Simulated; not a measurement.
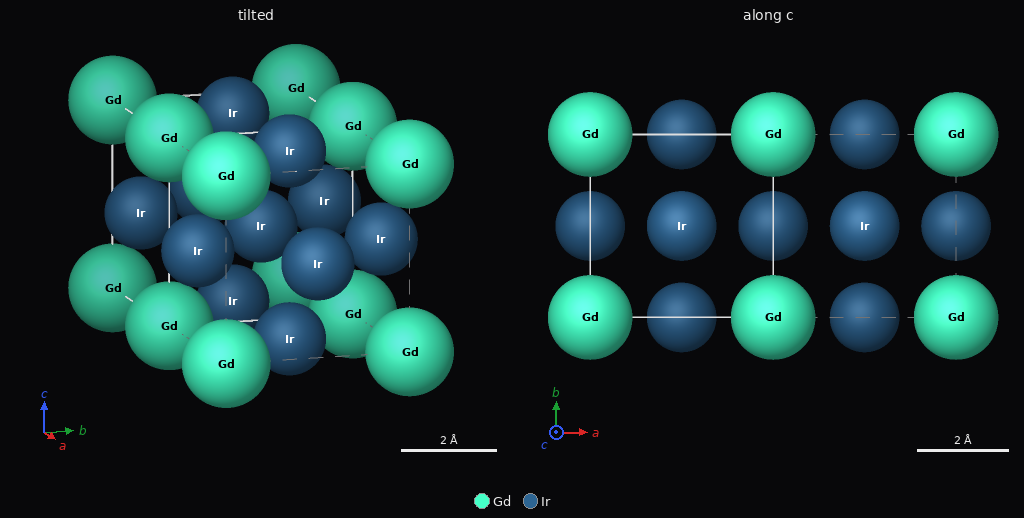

The image is a spheres-only drawing of a crystal, viewed slightly off an axis and along the c axis. Shown are 2×1×1 repeats of the conventional unit cell, one of them outlined in solid lines. Cell: a = 4.056 Å, b = 4.056 Å, c = 4.056 Å, α = 90.00°, β = 90.00°, γ = 90.00°.

Summary of the structure:

It has the composition GdIr3. The lattice is primitive cubic and the space group Pm-3m (No. 221). Structure type: Cu₃Au (L1₂) type. It has 4 atoms to the cell (1 Gd, 3 Ir). Gd sits among twelve Ir in a cuboctahedral arrangement at about 2.9 Å. About every Ir there are eight Ir and four Gd in a cuboctahedral arrangement (about 2.9 Å to Ir, 2.9 Å to Gd).

The model was built from a structure listed in the Materials Project. Earlier steps of the study may have refined or changed the cell and positions. A calculation with the program used it as input.

The run behind this (4 atoms in its input) took 1.9 min of wall time on 2 threads of Intel Xeon Platinum 8488C (Sapphire Rapids), with a peak memory of 1.2 GiB. The host was shared, so the time is rough. The program was a development build.
